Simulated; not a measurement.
**Al2H4O (charge +1): single-point calculation**

- system: Al2H4O, charge +1, multiplicity 2
- method: UKS RPBE-d3bjatm/def2-mTZVPP

Some settings of this run were made unusual or wrong on purpose. The geometry was changed on purpose from one at this level: PBE0-D4/def2-TZVP. Figures and captions count atoms from 1; the log counts them from 0 in places.

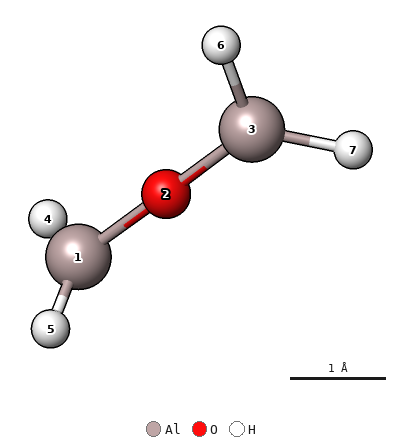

The structure (ball-and-stick view, seen at a tilt; atoms are numbered from 1 in the order of the input). Sticks mark near contacts.

The input
```yaml
crystal:
  periodic: [false, false, false]
  atoms:
    - {symbol: Al, position_ang: [-1.124041, 0.221071, -0.550997]}
    - {symbol: O, position_ang: [0.007262, -0.004297, -0.004638]}
    - {symbol: Al, position_ang: [1.137868, -0.201812, 0.542333]}
    - {symbol: H, position_ang: [-1.075490, 0.769784, -1.754197]}
    - {symbol: H, position_ang: [-1.873075, -0.108150, -0.087954]}
    - {symbol: H, position_ang: [1.564208, 0.630641, 1.209966]}
    - {symbol: H, position_ang: [1.723507, -1.121837, 0.424101]}
basis:
  gaussian: {orbitals: def2-mTZVPP}
total_charge: 1
magnetization: {spin_polarized: true, initial_magnetization: 1}
hamiltonian: {xc: {name: RPBE}, dispersion: d3bjatm}
output: {forces: true}
```

Hardware: 2 threads of Arm Neoverse V1, 23 GiB of memory available, shared host.

Launched with:
```bash
dft run in.yaml --threads 2 --pin off --events-out ev --progress --plain --max-ram 4352MiB
```

The program's output
```
Functional definition: RPBE
  name "RPBE"
  cite "Hammer, Hansen & Nørskov, Phys. Rev. B 59, 7413 (1999) doi:10.1103/PhysRevB.59.7413"
  cite "Perdew, Burke & Ernzerhof, Phys. Rev. Lett. 77, 3865 (1996) doi:10.1103/PhysRevLett.77.3865"
  parameter kappa = 0.804
  parameter beta = 0.06672455060314922
  exchange = rpbe_x(kappa = kappa, mu = beta*pi^2/3)
  correlation = pbe_c(beta = beta)
845 factors; their error is unknown
mean field evaluation 1: about -15243.7304 eV, gradient 9.1e1 eV
mean field evaluation 2: about -15064.7508 eV, gradient 1.6e2 eV
mean field evaluation 4: about -15266.4520 eV, gradient 2.2e1 eV
mean field evaluation 8: about -15268.7591 eV, gradient 9.4e0 eV
mean field evaluation 16: about -15270.3715 eV, gradient 6.5e-2 eV
mean field -15270.37163715 eV, -561.1758070356 hartree, gradient 2.5e-5 eV, S^2 0.752472; 2 other end points of the search recorded, 0 dependent functions left out
the calculation of the forces begins
reference -15270.37168955 eV, -561.1758089613 hartree; 19, 18 occupied and 69, 70 virtual orbitals, 845 factors
Total energy: -15271.32739365 eV, -561.2109304393 hartree
Atom 0 at    -1.124041     0.221071    -0.550997 Å, force    -6.967251    17.347388   -30.097298 eV/Å
Atom 1 at     0.007262    -0.004297    -0.004638 Å, force    -0.886390    -0.595562    -0.668629 eV/Å
Atom 2 at     1.137868    -0.201812     0.542333 Å, force    22.042200    -1.506129    11.709184 eV/Å
Atom 3 at    -1.075490     0.769784    -1.754197 Å, force    -0.125091     3.032158    -6.167723 eV/Å
Atom 4 at    -1.873075    -0.108150    -0.087954 Å, force   -30.690256   -13.092131    18.140773 eV/Å
Atom 5 at     1.564208     0.630641     1.209966 Å, force     6.117283    11.303841     9.024029 eV/Å
Atom 6 at     1.723507    -1.121837     0.424101 Å, force    10.509504   -16.489565    -1.940336 eV/Å
Dipole moment:    -0.024765     0.055190    -0.032109 e Å
```

Outcome

- outcome: converged
- total energy: −15271.3274 eV
- mean-field energy: −15270.3717 eV
- dispersion energy: −0.9557 eV
- ⟨S²⟩: 0.752
- SCF solution under orbital rotations: stable
- largest force (length of the vector): 37.979 eV/Å
- wall time: 4.3 s (CPU time 8.2 s)
- peak memory: 0.34 GiB

Diagnosis

This input holds a deliberate fault: squeeze. The run converged all the same; its numbers are those of the faulty input and shouldn't be used.
